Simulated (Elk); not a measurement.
## Single-point calculation, with input and output: ZnAu

- system: ZnAu (Pm-3m, 8 atoms in the cell)
- method: DFT, LDA (Perdew-Wang), all-electron APW+lo, Dirac cores, scalar-relativistic bands, no spin polarisation (Elk 11.2.3 (patched build))

The structure derives from an entry of the Crystallography Open Database. Some settings of this run were made unusual or wrong on purpose.

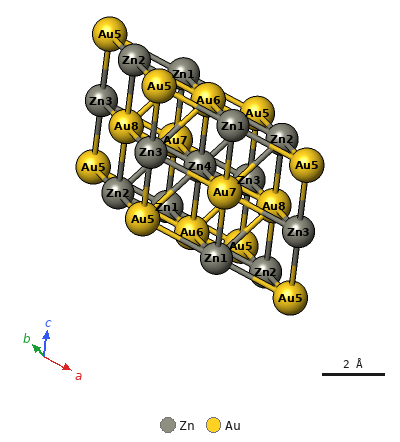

Fig. 1: The structure (ball-and-stick view of the cell of the calculation, seen slightly off an axis; atoms are numbered from 1 in the order of the input). An atom can appear more than once, as a periodic image.

Input file (elk.in)
```
tasks
  0

xctype
  3

rgkmax
  7.0

gmaxvr
  12.0

lmaxapw
  8

lmaxo
  6

lmaxi
  3

nrmtscf
  1.5

nempty
  5

epspot
  1e-06

epsengy
  1e-05

maxscl
  50

lradstp
  4

swidth
  0.1

sppath
  './'

avec
  -5.94696811420 5.94696811420 5.94696811420
  5.94696811420 -5.94696811420 5.94696811420
  5.94696811420 5.94696811420 -5.94696811420

atoms
  2
  'Zn.in'
  4
  0.500000000000 0.000000000000 0.000000000000   0.000 0.000 0.000
  0.000000000000 0.500000000000 0.000000000000   0.000 0.000 0.000
  0.000000000000 0.000000000000 0.500000000000   0.000 0.000 0.000
  0.500000000000 0.500000000000 0.500000000000   0.000 0.000 0.000
  'Au.in'
  4
  0.000000000000 0.000000000000 0.000000000000   0.000 0.000 0.000
  0.500000000000 0.500000000000 0.000000000000   0.000 0.000 0.000
  0.500000000000 0.000000000000 0.500000000000   0.000 0.000 0.000
  0.000000000000 0.500000000000 0.500000000000   0.000 0.000 0.000

ngridk
  6 6 6
```

Launched with:
```bash
OMP_NUM_THREADS=2 elk
```

Standard output
```
┌─────────────────────────────────┐
│ Elk code version 11.2.3 started │
└─────────────────────────────────┘

┌──────────────────┐
│ Current task : 0 │
└──────────────────┘

Info(findsymcrys): atomic basis shift (lattice) :
  0.5000000000       0.000000000       0.000000000
See GEOMETRY.OUT for new atomic positions

Warning(occupy): not enough empty states for s.c. loop 1

Warning(occupy): not enough empty states for s.c. loop 2

Warning(occupy): not enough empty states for s.c. loop 3

Warning(occupy): not enough empty states for s.c. loop 4

Warning(occupy): not enough empty states for s.c. loop 5

Warning(occupy): not enough empty states for s.c. loop 6

Warning(occupy): not enough empty states for s.c. loop 7

Warning(occupy): not enough empty states for s.c. loop 8

Warning(occupy): not enough empty states for s.c. loop 9

Warning(occupy): not enough empty states for s.c. loop 10

Warning(occupy): not enough empty states for s.c. loop 11

Warning(occupy): not enough empty states for s.c. loop 12

Warning(occupy): not enough empty states for s.c. loop 13

Warning(occupy): not enough empty states for s.c. loop 14

Warning(occupy): not enough empty states for s.c. loop 15

Warning(occupy): not enough empty states for s.c. loop 16

Warning(occupy): not enough empty states for s.c. loop 17

Warning(occupy): not enough empty states for s.c. loop 18

Warning(occupy): not enough empty states for s.c. loop 19

Warning(occupy): not enough empty states for s.c. loop 20

Warning(gndstate): core states of species 1 leak from the muffin-tin :   0.1963280284E-03

Warning(gndstate): core states of species 2 leak from the muffin-tin :   0.2335732298E-03

┌──────────────────┐
│ Elk code stopped │
└──────────────────┘
```

INFO.OUT (set-up, first and last loops)
```
┌─────────────────────────┐
│ Elk code version 11.2.3 │
└─────────────────────────┘

All units are atomic (Hartree, Bohr, etc.)

┌─────────────────────────────────────────────────┐
│ Ground-state run starting from atomic densities │
└─────────────────────────────────────────────────┘

Lattice vectors :
  -5.946968114       5.946968114       5.946968114
   5.946968114      -5.946968114       5.946968114
   5.946968114       5.946968114      -5.946968114

Reciprocal lattice vectors :
  0.4206567057E-17  0.5282679499      0.5282679499
  0.5282679499      0.4206567057E-17  0.5282679499
  0.5282679499      0.5282679499      0.4206567057E-17

Unit cell volume      :    841.2921202
Brillouin zone volume :   0.2948443323

Muffin-tin inner radius fraction :   0.1000000000E-01

Nuclei treated as point charges

Species : 1 (Zn)
 parameters loaded from : Zn.in
 name : zinc
 nuclear charge    :   -30.00000000
 electronic charge :    30.00000000
 atomic mass :    119233.3130
 muffin-tin radius :    2.250000000
 number of radial points in muffin-tin :    749
 inner part over the whole radius :   0.9738322677E-02
 number on inner part of muffin-tin    :    533
 approximate nuclear radius :   0.7484757725E-04
 number of mesh points to nuclear radius :    268
 atomic positions (lattice), magnetic fields (Cartesian) :
  1 :   0.00000000  0.00000000  0.00000000    0.00000000  0.00000000  0.00000000
  2 :   0.50000000  0.50000000  0.00000000    0.00000000  0.00000000  0.00000000
  3 :   0.50000000  0.00000000  0.50000000    0.00000000  0.00000000  0.00000000
  4 :   0.00000000  0.50000000  0.50000000    0.00000000  0.00000000  0.00000000

Species : 2 (Au)
 parameters loaded from : Au.in
 name : gold
 nuclear charge    :   -79.00000000
 electronic charge :    79.00000000
 atomic mass :    359048.0562
 muffin-tin radius :    2.630000000
 number of radial points in muffin-tin :   1049
 inner part over the whole radius :   0.9586962412E-02
 number on inner part of muffin-tin    :    757
 approximate nuclear radius :   0.1033733540E-03
 number of mesh points to nuclear radius :    412
 atomic positions (lattice), magnetic fields (Cartesian) :
  1 :   0.50000000  0.00000000  0.00000000    0.00000000  0.00000000  0.00000000
  2 :   0.00000000  0.50000000  0.00000000    0.00000000  0.00000000  0.00000000
  3 :   0.00000000  0.00000000  0.50000000    0.00000000  0.00000000  0.00000000
  4 :   0.50000000  0.50000000  0.50000000    0.00000000  0.00000000  0.00000000

Total number of atoms per unit cell :    8
Total muffin-tin volume :    495.6523737
 ratio of muffin-tin to unit cell volume :   0.5891560872

Spin treatment :
 spin-unpolarised

Number of Bravais lattice symmetries :   48
Number of crystal symmetries         :  192
Crystal has inversion symmetry
Real symmetric eigensolver will be used

k-point grid :      6     6     6
k-point offset :    0.000000000       0.000000000       0.000000000
k-point set is reduced with full crystal symmetry group
Total number of k-points :       16

Muffin-tin radius times maximum |G+k| :    7.000000000
 using average radius
Maximum |G+k| for APW functions       :    2.868852459
Maximum (1/2)|G+k|²                   :    4.115157216
Maximum |G| for potential and density :    12.00000000
Constant for pseudocharge density :    8
 order of it for each species :   15  15
 order of it for pair densities of each species (exact exchange by exxq0 0: 15) :    8  11
Radial integration step length :    4

G-vector grid sizes :     40    40    40
Number of G-vectors :    24643

Maximum angular momentum used for
 APW functions            :    8
 outer part of muffin-tin :    6
 inner part of muffin-tin :    3

Total nuclear charge    :   -436.0000000
Total core charge       :    240.0000000
Total valence charge    :    196.0000000
Total excess charge     :    0.000000000
Total electronic charge :    436.0000000

Effective Wigner radius, rₛ :   0.7723080723

Number of empty states         :     40
Total number of valence states :    139
Total number of core states    :    240

Third-order local-orbitals added for an l without core states : T
Total number of local-orbitals :    240

Exchange-correlation functional :      3     0     0
 Perdew-Wang/Ceperley-Alder, Phys. Rev. B 45, 13244 (1992)
 gradient requirement :    0
 local density approximation (LDA)

Smearing type :    3
 Fermi-Dirac
Smearing width :   0.1000000000
Effective electronic temperature (K) :    31577.50248

Mixing type :    3
 Broyden mixing, J. Phys. A: Math. Gen. 17, L317 (1984)

Kohn-Sham potential initialised from atomic data

┌──────────────────────────────┐
│ Self-consistent loop started │
└──────────────────────────────┘

┌─────────────────┐
│ Loop number : 1 │
└─────────────────┘

Energies :
 Fermi                       :     0.23291360439355
 sum of occupied eigenvalues :     -50973.724550874
 electron kinetic            :      94717.671951330
 core electron kinetic       :      90377.259620211
 Coulomb                     :     -176348.35801776
 Coulomb potential           :     -143555.65932142
 nuclear-nuclear             :     -8092.2975713120
 electron-nuclear            :     -193150.10981111
 Hartree                     :      24894.049364662
 Madelung                    :     -104570.52835705
 xc potential                :     -2135.7371807872
 exchange                    :     -1647.2086555245
 correlation                 :     -43.683853597976
 electron entropic           :     -4.0623902612323
 total energy                :     -83325.640965811

Charges :
 core                        :    240.0000000
 valence                     :    196.0000000
 interstitial                :    12.09929894
 muffin-tins (core leakage)
  species : 1 (Zn)
   atom 1                    :    28.61828005     (  0.2164931593E-03)
   atom 2                    :    28.61828005     (  0.2164931593E-03)
   atom 3                    :    28.61828005     (  0.2164931593E-03)
   atom 4                    :    28.61828005     (  0.2164931593E-03)
  species : 2 (Au)
   atom 1                    :    77.35689521     (  0.2689608349E-03)
   atom 2                    :    77.35689521     (  0.2689608349E-03)
   atom 3                    :    77.35689521     (  0.2689608349E-03)
   atom 4                    :    77.35689521     (  0.2689608349E-03)
 total in muffin-tins        :    423.9007011
 total calculated charge     :    435.9959982
 total charge                :    436.0000000
 error                       :   0.4001804544E-02

┌─────────────────┐
│ Loop number : 2 │
└─────────────────┘

Energies :
 Fermi                       :     0.23323400731517
 sum of occupied eigenvalues :     -50974.675815287
 electron kinetic            :      94724.882446292
 core electron kinetic       :      90382.109364131
 Coulomb                     :     -176350.39940765
 Coulomb potential           :     -143554.03067993
 nuclear-nuclear             :     -8092.2975713120
 electron-nuclear            :     -193155.86046106
 Hartree                     :      24897.758624727
 Madelung                    :     -104573.38406768
 xc potential                :     -2145.5275816465
 exchange                    :     -1647.3284649101
 correlation                 :     -43.686863643194
 electron entropic           :     -4.0525788076245
 total energy                :     -83320.584868717

Charges :
 core                        :    240.0000000
 valence                     :    196.0000000
 interstitial                :    12.05849013
 muffin-tins (core leakage)
  species : 1 (Zn)
   atom 1                    :    28.61872168     (  0.2159024152E-03)
   atom 2                    :    28.61872168     (  0.2159024152E-03)
   atom 3                    :    28.61872168     (  0.2159024152E-03)
   atom 4                    :    28.61872168     (  0.2159024152E-03)
  species : 2 (Au)
   atom 1                    :    77.36665579     (  0.2679686147E-03)
   atom 2                    :    77.36665579     (  0.2679686147E-03)
   atom 3                    :    77.36665579     (  0.2679686147E-03)
   atom 4                    :    77.36665579     (  0.2679686147E-03)
 total in muffin-tins        :    423.9415099
 total calculated charge     :    435.9960093
 total charge                :    436.0000000
 error                       :   0.3990659618E-02

RMS change in Kohn-Sham potential (target) :   0.2436663297     (  0.1000000000E-05)
Absolute change in total energy (target)   :    5.056097094     (  0.1000000000E-04)

[... loops left out ...]

┌──────────────────┐
│ Loop number : 19 │
└──────────────────┘

Energies :
 Fermi                       :     0.34160332909226
 sum of occupied eigenvalues :     -50959.463373573
 electron kinetic            :      94782.301919350
 core electron kinetic       :      90382.921644246
 Coulomb                     :     -176408.69707805
 Coulomb potential           :     -143492.57292313
 nuclear-nuclear             :     -8092.2975713120
 electron-nuclear            :     -193335.83908658
 Hartree                     :      25019.439579841
 Madelung                    :     -104662.41061648
 xc potential                :     -2249.1923697902
 exchange                    :     -1651.0971893505
 correlation                 :     -43.788357847892
 electron entropic           :     -3.6639194501191
 total energy                :     -83324.944625345

Charges :
 core                        :    240.0000000
 valence                     :    196.0000000
 interstitial                :    10.57522007
 muffin-tins (core leakage)
  species : 1 (Zn)
   atom 1                    :    28.62820324     (  0.1963280280E-03)
   atom 2                    :    28.62820324     (  0.1963280280E-03)
   atom 3                    :    28.62820324     (  0.1963280280E-03)
   atom 4                    :    28.62820324     (  0.1963280280E-03)
  species : 2 (Au)
   atom 1                    :    77.72799174     (  0.2335732294E-03)
   atom 2                    :    77.72799174     (  0.2335732294E-03)
   atom 3                    :    77.72799174     (  0.2335732294E-03)
   atom 4                    :    77.72799174     (  0.2335732294E-03)
 total in muffin-tins        :    425.4247799
 total calculated charge     :    435.9964047
 total charge                :    436.0000000
 error                       :   0.3595333746E-02

RMS change in Kohn-Sham potential (target) :   0.7491555322E-08 (  0.1000000000E-05)
Absolute change in total energy (target)   :   0.8709161193E-05 (  0.1000000000E-04)

Convergence targets achieved

┌──────────────────┐
│ Loop number : 20 │
└──────────────────┘

Energies :
 Fermi                       :     0.34160332570617
 sum of occupied eigenvalues :     -50959.463374768
 electron kinetic            :      94782.301918140
 core electron kinetic       :      90382.921643722
 Coulomb                     :     -176408.69707792
 Coulomb potential           :     -143492.57292316
 nuclear-nuclear             :     -8092.2975713120
 electron-nuclear            :     -193335.83908636
 Hartree                     :      25019.439579749
 Madelung                    :     -104662.41061634
 xc potential                :     -2249.1923697463
 exchange                    :     -1651.0971893544
 correlation                 :     -43.788357848104
 electron entropic           :     -3.6639194468904
 total energy                :     -83324.944626433

Charges :
 core                        :    240.0000000
 valence                     :    196.0000000
 interstitial                :    10.57522006
 muffin-tins (core leakage)
  species : 1 (Zn)
   atom 1                    :    28.62820324     (  0.1963280284E-03)
   atom 2                    :    28.62820324     (  0.1963280284E-03)
   atom 3                    :    28.62820324     (  0.1963280284E-03)
   atom 4                    :    28.62820324     (  0.1963280284E-03)
  species : 2 (Au)
   atom 1                    :    77.72799174     (  0.2335732298E-03)
   atom 2                    :    77.72799174     (  0.2335732298E-03)
   atom 3                    :    77.72799174     (  0.2335732298E-03)
   atom 4                    :    77.72799174     (  0.2335732298E-03)
 total in muffin-tins        :    425.4247799
 total calculated charge     :    435.9964047
 total charge                :    436.0000000
 error                       :   0.3595333747E-02

┌──────────────────────────────┐
│ Self-consistent loop stopped │
└──────────────────────────────┘

Warning : core states of species 1 leak from the muffin-tin :   0.1963280284E-03

Warning : core states of species 2 leak from the muffin-tin :   0.2335732298E-03

Wrote STATE.OUT
```

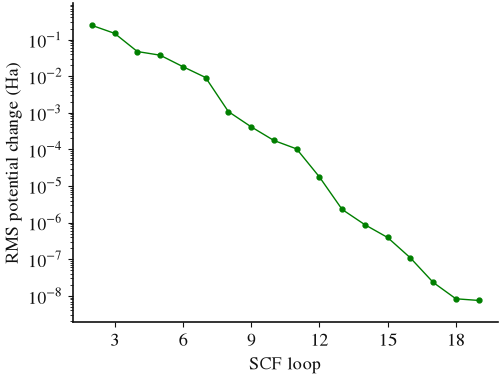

Fig. 2: Convergence of the self-consistent field: RMS potential change against the SCF loop. The residual falls at every step.

What the run reported

```tsv
quantity	value
outcome	converged
space group (tolerance 0.01 Å)	Pm-3m (221)
total energy	−83324.944626 hartree
Fermi energy	0.341603 hartree
hardware	2 threads of Arm Neoverse N1, 24 GiB of memory available, shared host
wall time	81 s (CPU time 2.5 min)
peak memory	0.16 GiB
```

Diagnosis

Some settings of this run were drawn to be unusual or wrong. It converged; results that depend on the unusual settings are not reference values. Warnings of the run: not enough empty states (in several loops).
